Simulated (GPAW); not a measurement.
# Light absorbed by a sheet of MgSe

A sheet of MgSe, a = 4.521 Å in the plane. Its cell was built from a single layer of ZnSe, with all Zn replaced by Mg. GPAW computed the response with PBE, in the random-phase approximation with local fields, on a mesh of 14 × 14 × 1 k-points, with Lorentzian lines of 0.20 eV full width, widened afterwards by a Gaussian of 0.30 eV to dampen the ripples of the k-mesh. The curve is for a free sheet in a vacuum, with light falling on it at a right angle.

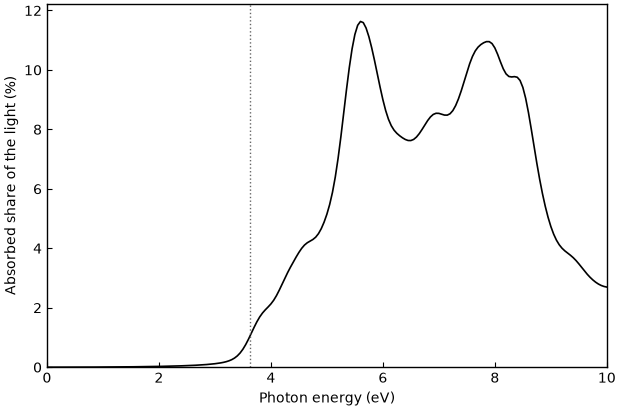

The dotted line marks the smallest vertical gap on the mesh, 3.63 eV. In the range drawn absorption is strongest at 5.6 eV, where the sheet takes up 11.6 % of the light. At 5 eV it absorbs 5.1 %.

Small bumps, above all near the onset, can be left over from the k-mesh. The attraction between electron and hole, which binds excitons especially strongly in sheets, is left out. The smallest gap of all, 3.35 eV on the mesh, is indirect; the weak absorption that sets in there needs phonons and is missing here. PBE as a rule gives too small a gap, which the missing attraction, strong in sheets, offsets in part. Whether the sheet is stable in this form isn't tested.

Measured cost of this study's runs, whether or not they are used above (GPAW, PBE, MgSe, 4 atoms, cutoff 400 eV), all on 1 thread of Arm Neoverse V2, shared host:

| run | k-mesh | local-field cutoff | wall time |
| --- | --- | --- | --- |
| SCF | 5×5×1 | – | 25 s |
| states at fixed density | 14×14×1 | – | 10 min |
| dielectric function | 14×14×1 | 80 eV | 6.1 min |

Each time is that of one step. Some steps read the files of earlier runs, which need not all be listed here.
